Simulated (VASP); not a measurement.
**GaSe: excitons from the Bethe-Salpeter equation**

Aim: the optical spectrum of GaSe with the electron-hole interaction. The cell has space group P6_3/mmc. The start is a cell from a database of measured crystal structures.

Main program and level: VASP 6.6.1; PBE; plane waves and PAW (Ga_d_GW, Se_GW), in the first sound run; inputs show where later runs differ.

The database entry behind the starting cell differs from later determinations by our own check (a about 0.4 % short), so it need not match the best structure at ambient conditions.

## (1) Starting point

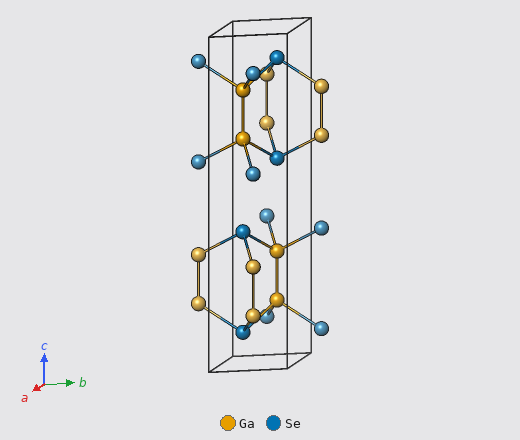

The starting structure, seen slightly off an axis (gallium orange, selenium blue). Some periodic images of atoms are drawn too.

Coordinates:

```cif
data_structure
_symmetry_space_group_name_H-M 'P6_3/mmc'
_symmetry_Int_Tables_number 194
_cell_length_a 3.7420
_cell_length_b 3.7420
_cell_length_c 15.9190
_cell_angle_alpha 90.000
_cell_angle_beta 90.000
_cell_angle_gamma 120.000
_cell_volume 193.04
loop_
_atom_site_label
_atom_site_type_symbol
_atom_site_symmetry_multiplicity
_atom_site_Wyckoff_symbol
_atom_site_fract_x
_atom_site_fract_y
_atom_site_fract_z
_atom_site_occupancy
Ga1 Ga 4 f 0.33333 0.66667 0.17700 1
Se1 Se 4 f 0.33333 0.66667 0.60000 1
```

## (2) Ground state

The orbitals come from a self-consistent PBE run with a tight EDIFF and a narrow smearing. KPOINTS_OPT adds the bands along a path, which shows whether the mesh holds the band edges.

The input, INCAR:

```
SYSTEM = GaSe
PREC = Accurate
ENCUT = 430
EDIFF = 1E-08
NELM = 100
ISMEAR = 0
SIGMA = 0.01
LREAL = .FALSE.
ALGO = Normal
GGA = PE
NBANDS = 47
LORBIT = 11
LWAVE = .TRUE.
LCHARG = .FALSE.
KPAR = 4
```

The input, POSCAR:

```
GaSe
1.0
    3.7420000000      0.0000000000      0.0000000000
   -1.8710000000      3.2406670610      0.0000000000
    0.0000000000      0.0000000000     15.9190000000
Ga Se
4 4
Direct
    0.3333333333      0.6666666667      0.1770000000
    0.6666666667      0.3333333333      0.6770000000
    0.3333333333      0.6666666667      0.3230000000
    0.6666666667      0.3333333333      0.8230000000
    0.3333333333      0.6666666667      0.6000000000
    0.6666666667      0.3333333333      0.1000000000
    0.3333333333      0.6666666667      0.9000000000
    0.6666666667      0.3333333333      0.4000000000
```

The input, KPOINTS:

```
Automatic mesh
0
Gamma
6 6 1
0 0 0
```

The input, KPOINTS_OPT:

```
Line mode
8
Line-mode
Reciprocal
  0.00000000   0.00000000   0.00000000 GAMMA
  0.50000000   0.00000000   0.00000000 M

  0.50000000   0.00000000   0.00000000 M
  0.33333333   0.33333333   0.00000000 K

  0.33333333   0.33333333   0.00000000 K
  0.00000000   0.00000000   0.00000000 GAMMA

  0.00000000   0.00000000   0.00000000 GAMMA
  0.00000000   0.00000000   0.50000000 A

  0.00000000   0.00000000   0.50000000 A
  0.50000000   0.00000000   0.50000000 L

  0.50000000   0.00000000   0.50000000 L
  0.33333333   0.33333333   0.50000000 H

  0.33333333   0.33333333   0.50000000 H
  0.00000000   0.00000000   0.50000000 A

  0.50000000   0.00000000   0.50000000 L
  0.50000000   0.00000000   0.00000000 M

  0.33333333   0.33333333   0.00000000 K
  0.33333333   0.33333333   0.50000000 H
```

PAW data sets: Ga_d_GW and Se_GW (PBE family, release 64).

Started as:

```console
$ mpirun -np 8 vasp_std
```

The log of the run:

```text
[banner, memory and clock lines left out]
running    8 mpi-ranks, on    1 nodes
 distrk:  each k-point on    2 cores,    4 groups
 distr:  one band on    1 cores,    2 groups

 POSCAR found type information on POSCAR GaSe
 POSCAR found :  2 types and       8 ions
|                                                                             |
|           W    W    AA    RRRRR   N    N  II  N    N   GGGG   !!!           |
|           W    W   A  A   R    R  NN   N  II  NN   N  G    G  !!!           |
|           W    W  A    A  R    R  N N  N  II  N N  N  G       !!!           |
|           W WW W  AAAAAA  RRRRR   N  N N  II  N  N N  G  GGG   !            |
|           WW  WW  A    A  R   R   N   NN  II  N   NN  G    G                |
|           W    W  A    A  R    R  N    N  II  N    N   GGGG   !!!           |
|                                                                             |
|     For optimal performance we recommend to set                             |
|       NCORE = 2 up to number-of-cores-per-socket                            |
|     NCORE specifies how many cores store one orbital (NPAR=cpu/NCORE).      |
|     This setting can greatly improve the performance of VASP for DFT.       |
|     The default, NCORE=1 might be grossly inefficient on modern             |
|     multi-core architectures or massively parallel machines. Do your        |
|     Unfortunately you need to use the default for GW and RPA                |
|     calculations (for HF NCORE is supported but not extensively tested      |
|     yet).                                                                   |
|                                                                             |

 LDA part: xc-table for (Slater+PW92), standard interpolation
|                                                                             |
|           W    W    AA    RRRRR   N    N  II  N    N   GGGG   !!!           |
|           W    W   A  A   R    R  NN   N  II  NN   N  G    G  !!!           |
|           W    W  A    A  R    R  N N  N  II  N N  N  G       !!!           |
|           W WW W  AAAAAA  RRRRR   N  N N  II  N  N N  G  GGG   !            |
|           WW  WW  A    A  R   R   N   NN  II  N   NN  G    G                |
|           W    W  A    A  R    R  N    N  II  N    N   GGGG   !!!           |
|                                                                             |
|     The number of bands has been changed from the values supplied in        |
|     The orbitals not found in the WAVECAR file will be initialized with     |
|     random numbers, which is usually adequate. For correlated               |
|     calculations, however, you should redo the groundstate calculation.     |
|     I found NBANDS = 47. Now, NBANDS = 48.                                  |
|                                                                             |

 POSCAR, INCAR and KPOINTS ok, starting setup
 FFT: planning ... GRIDC
 FFT: planning ... GRID_SOFT
 FFT: planning ... GRID
 WAVECAR not read
 entering main loop
       N       E                     dE             d eps       ncg     rms          rms(c)
DAV:   1     0.796615371085E+03    0.79662E+03   -0.33151E+04   672   0.169E+03
DAV:   2     0.831237902727E+02   -0.71349E+03   -0.69321E+03   752   0.485E+02
DAV:   3    -0.226358245176E+02   -0.10576E+03   -0.10186E+03   864   0.219E+02
DAV:   4    -0.303033095301E+02   -0.76675E+01   -0.76317E+01  1032   0.564E+01
DAV:   5    -0.304950323853E+02   -0.19172E+00   -0.19159E+00   920   0.938E+00    0.802E+00
DAV:   6    -0.300272857809E+02    0.46775E+00   -0.81168E-01  1064   0.153E+01    0.466E+00
DAV:   7    -0.299522839727E+02    0.75002E-01   -0.59043E-01   848   0.353E+00    0.954E-01
DAV:   8    -0.299555368447E+02   -0.32529E-02   -0.43814E-02   976   0.168E+00    0.243E-01
DAV:   9    -0.299552698199E+02    0.26702E-03   -0.11522E-02   888   0.938E-01    0.718E-02
DAV:  10    -0.299556009286E+02   -0.33111E-03   -0.17889E-03   960   0.469E-01    0.286E-02
DAV:  11    -0.299556451162E+02   -0.44188E-04   -0.19778E-04   944   0.206E-01    0.163E-02
DAV:  12    -0.299556833986E+02   -0.38282E-04   -0.67196E-05   856   0.421E-02    0.460E-03
DAV:  13    -0.299556863055E+02   -0.29068E-05   -0.62821E-06   920   0.164E-02    0.196E-03
DAV:  14    -0.299556868530E+02   -0.54750E-06   -0.14507E-06   864   0.744E-03    0.835E-04
DAV:  15    -0.299556867896E+02    0.63423E-07   -0.33931E-07   912   0.743E-03    0.279E-04
DAV:  16    -0.299556868593E+02   -0.69791E-07   -0.23552E-08   616   0.109E-03    0.767E-05
DAV:  17    -0.299556868651E+02   -0.57789E-08   -0.31487E-09   464   0.440E-04
   1 F= -.29955687E+02 E0= -.29955687E+02  d E =-.200421E-11
 Start KPOINTS_OPT (optional k-point list driver)
k-point batch [1-7\72]
       N       E                     dE             ncg
DAV:   1     0.217858957985E+04   -0.36682E+04      688
DAV:   2    -0.289258831833E+04   -0.50712E+04      760
DAV:   3    -0.369439966724E+04   -0.80181E+03      856
DAV:   4    -0.375156411474E+04   -0.57164E+02      960
DAV:   5    -0.375360911646E+04   -0.20450E+01      952
DAV:   6    -0.375368749124E+04   -0.78375E-01      944
DAV:   7    -0.375369077817E+04   -0.32869E-02      992
DAV:   8    -0.375369087484E+04   -0.96675E-04      960
DAV:   9    -0.375369087788E+04   -0.30311E-05     1016
DAV:  10    -0.375369087798E+04   -0.99591E-07      800
DAV:  11    -0.375369087798E+04   -0.42360E-08      608
[...]
k-point batch [71-72\72]
       N       E                     dE             ncg
DAV:   1     0.127243939483E+05   -0.43982E+04      192
DAV:   2     0.113186991393E+05   -0.14057E+04      216
DAV:   3     0.111181444456E+05   -0.20055E+03      232
DAV:   4     0.111026538509E+05   -0.15491E+02      288
DAV:   5     0.111022945450E+05   -0.35931E+00      264
DAV:   6     0.111022834998E+05   -0.11045E-01      272
DAV:   7     0.111022830179E+05   -0.48190E-03      272
DAV:   8     0.111022830072E+05   -0.10622E-04      296
DAV:   9     0.111022830069E+05   -0.31008E-06      272
DAV:  10     0.111022830069E+05   -0.47276E-08      200
 writing wavefunctions
```

It took 2.5 min on 8 MPI ranks of AMD EPYC 7R43, shared host; peak memory 1.8 GiB; 20 min of CPU time.

Lines that name or quote the potential files are left out of all logs, and their timing lines are given in words.

From OUTCAR (step 2):

```text
ion  position               nearest neighbor table
   1  0.333  0.667  0.177-   3 2.32   6 2.48   6 2.48   6 2.48
   2  0.667  0.333  0.677-   4 2.32   5 2.48   5 2.48   5 2.48
   3  0.333  0.667  0.323-   1 2.32   8 2.48   8 2.48   8 2.48
   4  0.667  0.333  0.823-   2 2.32   7 2.48   7 2.48   7 2.48
   5  0.333  0.667  0.600-   2 2.48   2 2.48   2 2.48
   6  0.667  0.333  0.100-   1 2.48   1 2.48   1 2.48
   7  0.333  0.667  0.900-   4 2.48   4 2.48   4 2.48
   8  0.667  0.333  0.400-   3 2.48   3 2.48   3 2.48

  LATTYP: Found a hexagonal cell.
 ALAT       =     3.7420000000
 C/A-ratio  =     4.2541421700

 Subroutine GETGRP returns: Found 24 space group operations
 (whereof 12 operations were pure point group operations)

The static configuration has the point symmetry D_3d.
 The point group associated with its full space group is D_6h.

 Found      7 irreducible k-points:

   k-points           NKPTS =      7   k-points in BZ     NKDIM =      7   number of bands    NBANDS=     48

   dimension x,y,z NGX =    28 NGY =   28 NGZ =  108
   dimension x,y,z NGXF=    56 NGYF=   56 NGZF=  216

   ENCUT  =  430.0 eV  31.60 Ry    5.62 a.u.   6.33  6.33 26.92*2*pi/ulx,y,z

   NELECT =      76.0000    total number of electrons

 k-points in reciprocal lattice and weights: Automatic mesh
   0.00000000  0.00000000  0.00000000       0.028
   0.16666667  0.00000000  0.00000000       0.167
   0.33333333  0.00000000  0.00000000       0.167
   0.50000000  0.00000000  0.00000000       0.083
   0.16666667  0.16666667  0.00000000       0.167
   0.33333333  0.16666667  0.00000000       0.333
   0.33333333  0.33333333  0.00000000       0.056

 average (electrostatic) potential at core
       1 -67.1246       2 -67.1246       3 -67.1246       4 -67.1246       5 -54.9573
       6 -54.9573       7 -54.9573       8 -54.9573

 E-fermi :   3.3800

 k-point     1 :       0.0000    0.0000    0.0000
  band No.  band energies     occupation
    ...
     34       2.2834      2.00000
     35       2.2834      2.00000
     36       2.4243      2.00000
     37       2.4243      2.00000
     38       3.3374      2.00000
     39       4.5215      0.00000
     40       5.5404      0.00000
     41       5.8170      0.00000
     42       5.8968      0.00000
     43       7.3208      0.00000
    ...

 k-point     2 :       0.1667    0.0000    0.0000
  band No.  band energies     occupation
    ...
     34       1.8623      2.00000
     35       1.8927      2.00000
     36       2.0754      2.00000
     37       2.1097      2.00000
     38       3.0257      2.00000
     39       5.8131      0.00000
     40       5.8756      0.00000
     41       6.1531      0.00000
     42       6.2201      0.00000
     43       7.4347      0.00000
    ...

 k-point     3 :       0.3333    0.0000    0.0000
  band No.  band energies     occupation
    ...
     34       1.2448      2.00000
     35       1.2823      2.00000
     36       1.4966      2.00000
     37       1.8372      2.00000
     38       1.9713      2.00000
     39       4.7397      0.00000
     40       5.2292      0.00000
     41       5.4576      0.00000
     42       5.7205      0.00000
     43       7.3837      0.00000
    ...

  Total        2.4762465      2.4762465      6.0412754      0.0000000     -0.0000000      0.0000000
  in kB       20.5518292     20.5518292     50.1401046      0.0000000     -0.0000000      0.0000000
  external PRESSURE =      30.4145877 kB  Pullay stress =       0.0000000 kB

  energy-cutoff  :      430.00
  volume of cell :      193.04
      direct lattice vectors                 reciprocal lattice vectors
     3.742000000  0.000000000  0.000000000     0.267236772  0.154289222  0.000000000
    -1.871000000  3.240667061  0.000000000     0.000000000  0.308578444  0.000000000
     0.000000000  0.000000000 15.919000000     0.000000000  0.000000000  0.062818016

 POSITION                                       TOTAL-FORCE (eV/Angst)
 -----------------------------------------------------------------------------------
     -0.00000      2.16044      2.81766         0.000000     -0.000000     -1.245373
      1.87100      1.08022     10.77716        -0.000000     -0.000000     -1.245373
     -0.00000      2.16044      5.14184         0.000000      0.000000      1.245373
      1.87100      1.08022     13.10134        -0.000000      0.000000      1.245373
     -0.00000      2.16044      9.55140        -0.000000      0.000000      0.242951
      1.87100      1.08022      1.59190         0.000000      0.000000      0.242951
     -0.00000      2.16044     14.32710        -0.000000      0.000000     -0.242951
      1.87100      1.08022      6.36760         0.000000      0.000000     -0.242951
 -----------------------------------------------------------------------------------
    total drift:                                0.000000     -0.000000      0.000000

  FREE ENERGIE OF THE ION-ELECTRON SYSTEM (eV)
  ---------------------------------------------------
  free  energy   TOTEN  =       -29.9556868651 eV

  energy  without entropy=      -29.9556868651  energy(sigma->0) =      -29.95568687

 total charge
# of ion       s       p       d       tot
------------------------------------------
    1        0.897   0.764   9.947  11.608
    2        0.897   0.764   9.947  11.608
    3        0.897   0.764   9.947  11.608
    4        0.897   0.764   9.947  11.608
    5        1.463   2.311   0.030   3.804
    6        1.463   2.311   0.030   3.804
    7        1.463   2.311   0.030   3.804
    8        1.463   2.311   0.030   3.804
--------------------------------------------------
tot          9.440  12.298  39.910  61.648

[... 3 further parts left out ...]
```

This step gave:

| Property | Result |
| --- | --- |
| free energy (TOTEN) | -29.96 eV |
| Fermi energy | 3.38 eV |
| pressure | 3.041 GPa |
| least gap on mesh and path | 1.184 eV |
| least direct gap on mesh and path | 1.184 eV |

The highest empty bands on the path are converged less tightly, to about 0.1 eV. The electronic bands at the labelled points (eV, zero at the valence-band top; v1 is the highest filled band, c1 the lowest empty one):

```csv
point,v4,v3,v2,v1,c1,c2,c3,c4
Γ,-1.05,-0.91,-0.91,0.00,1.18,2.20,2.48,2.56
M,-2.31,-2.14,-2.09,-1.92,1.24,1.29,1.91,2.08
K,-2.32,-2.32,-2.16,-2.16,1.34,1.94,2.84,2.84
Γ,-1.05,-0.91,-0.91,0.00,1.18,2.20,2.48,2.56
A,-0.96,-0.96,-0.87,-0.87,1.82,1.82,2.52,2.52
L,-2.21,-2.21,-2.17,-2.17,1.51,1.51,1.73,1.73
H,-2.71,-2.71,-1.91,-1.91,1.60,1.60,2.64,2.64
A,-0.96,-0.96,-0.87,-0.87,1.82,1.82,2.52,2.52
jump to L,-2.21,-2.21,-2.17,-2.17,1.51,1.51,1.73,1.73
M,-2.31,-2.14,-2.09,-1.92,1.24,1.29,1.91,2.08
jump to K,-2.32,-2.32,-2.16,-2.16,1.34,1.94,2.84,2.84
H,-2.71,-2.71,-1.91,-1.91,1.60,1.60,2.64,2.64
```

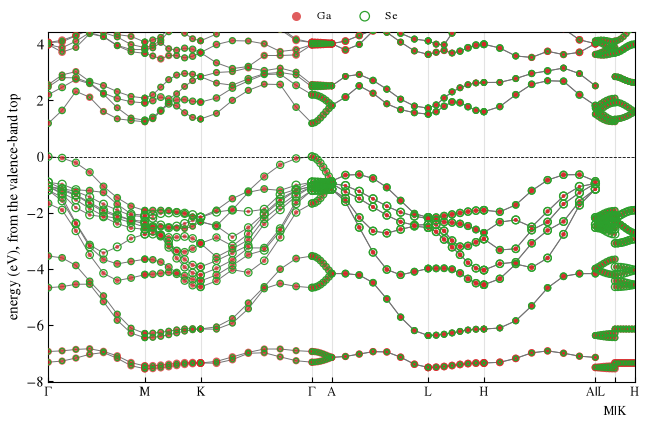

Electronic bands along the path; dots are coloured as in the legend, and their area grows with the weight.

The cell has a gap of 1.18 eV on mesh and path and a pressure of +3.0 GPa, which holds the misfit of the given cell and coordinates with this functional, and any error of cutoff, mesh and data sets. Spin-orbit coupling is left out, which can shift or reorder these edges. Forces of up to 1.2 eV/Å remain in these settings.

## (3) Empty bands

ALGO = Exact makes the empty bands from the converged ground state in one step. LOPTICS writes the k-derivatives of the orbitals (WAVEDER), which give the long-wavelength limit of the screening.

The input, INCAR:

```
SYSTEM = GaSe
PREC = Accurate
ENCUT = 430
ISMEAR = 0
SIGMA = 0.01
LREAL = .FALSE.
GGA = PE
NBANDS = 440
ALGO = Exact
NELM = 1
LWAVE = .TRUE.
LCHARG = .FALSE.
LOPTICS = .TRUE.
NEDOS = 1000
CSHIFT = 0.1
```

POSCAR is that of step 2.

KPOINTS is that of step 2.

Started as:

```console
$ mpirun -np 8 vasp_std
```

The log of the run:

```text
[banner, memory and clock lines left out]
running    8 mpi-ranks, on    1 nodes
 distrk:  each k-point on    8 cores,    1 groups
 distr:  one band on    1 cores,    8 groups

 POSCAR found type information on POSCAR GaSe
 POSCAR found :  2 types and       8 ions
 [... a notice as in an earlier step ...]

 LDA part: xc-table for (Slater+PW92), standard interpolation
 found WAVECAR, reading the header
  number of bands has changed, file:    48 present:   440
  trying to continue reading WAVECAR, but it might fail
 POSCAR, INCAR and KPOINTS ok, starting setup
 FFT: planning ... GRIDC
 FFT: planning ... GRID_SOFT
 FFT: planning ... GRID
 reading WAVECAR
 random initialization beyond band           48
 the WAVECAR file was read successfully
 initial charge from wavefunction
 entering main loop
       N       E                     dE             d eps       ncg     rms          rms(c)
DIA:   1    -0.299556868630E+02   -0.29956E+02    0.00000E+00     0   0.000E+00
   1 F= -.29955687E+02 E0= -.29955687E+02  d E =-.425527E-38
 writing wavefunctions
 optical routines
 imaginary and real dielectric function
 recalculating local potential from charge density
 direction            1
 direction            2
 direction            3
```

Wall time 4.7 min (8 MPI ranks); peak memory 4.1 GiB.

From OUTCAR (step 3):

```text
 Found      7 irreducible k-points:

   k-points           NKPTS =      7   k-points in BZ     NKDIM =      7   number of bands    NBANDS=    440

   NELECT =      76.0000    total number of electrons

 E-fermi :   3.4266

 k-point     3 :       0.3333    0.0000    0.0000
  band No.  band energies     occupation
    ...
     34       1.2447      2.00000
     35       1.2823      2.00000
     36       1.4966      2.00000
     37       1.8372      2.00000
     38       1.9713      2.00000
     39       4.7397      0.00000
     40       5.2292      0.00000
     41       5.4576      0.00000
     42       5.7205      0.00000
     43       7.3837      0.00000
    ...

  Total        2.4766395      2.4766395      6.0411698      0.0000000     -0.0000000      0.0000000
  in kB       20.5550903     20.5550903     50.1392286      0.0000000     -0.0000000      0.0000000
  external PRESSURE =      30.4164698 kB  Pullay stress =       0.0000000 kB

 POSITION                                       TOTAL-FORCE (eV/Angst)
 -----------------------------------------------------------------------------------
     -0.00000      2.16044      2.81766         0.000000      0.000000     -1.245288
      1.87100      1.08022     10.77716        -0.000000     -0.000000     -1.245288
     -0.00000      2.16044      5.14184         0.000000     -0.000000      1.245288
      1.87100      1.08022     13.10134        -0.000000     -0.000000      1.245288
     -0.00000      2.16044      9.55140        -0.000000     -0.000000      0.242951
      1.87100      1.08022      1.59190         0.000000     -0.000000      0.242951
     -0.00000      2.16044     14.32710         0.000000      0.000000     -0.242951
      1.87100      1.08022      6.36760         0.000000     -0.000000     -0.242951
 -----------------------------------------------------------------------------------
    total drift:                                0.000000     -0.000000      0.000000

  FREE ENERGIE OF THE ION-ELECTRON SYSTEM (eV)
  ---------------------------------------------------
  free  energy   TOTEN  =       -29.9556868630 eV

  energy  without entropy=      -29.9556868630  energy(sigma->0) =      -29.95568686

 plasma frequency squared (from intraband transitions) (eV^2)
  --------------------------------------------------------------------------------------
       0.000       0.000       0.000
      -0.000       0.000      -0.000
       0.000      -0.000       0.000

[... 14 parts as in an earlier step ...]
```

WAVECAR now holds 440 bands for 76 electrons. Its independent-particle dielectric tensor has xx, yy, zz = 10.0, 10.0, 11.2 on this mesh, which isn't tested for convergence in mesh or bands and lacks local fields.

(Part 1 of 3 ends here.)

[Lines on the potential files, build, host, timing and source positions are cut from VASP's logs without a mark.]

[Logs are printed without paths, hosts, clocks, repeated set-up lines and the standing remarks that a program may print on its own settings, such as how far it seeks lower states.]

[Hosts, paths, dates, database ids (printed as entryN), source tags and the programs' standing remarks are cut or masked in the printed files.]

[Pressures printed for these runs are not shown converged in the cutoff: they can be off by several GPa and have the wrong sign.]

[In band tables of VASP the shares of atoms and orbitals are scaled to a sum of 1 inside the atoms' spheres.]
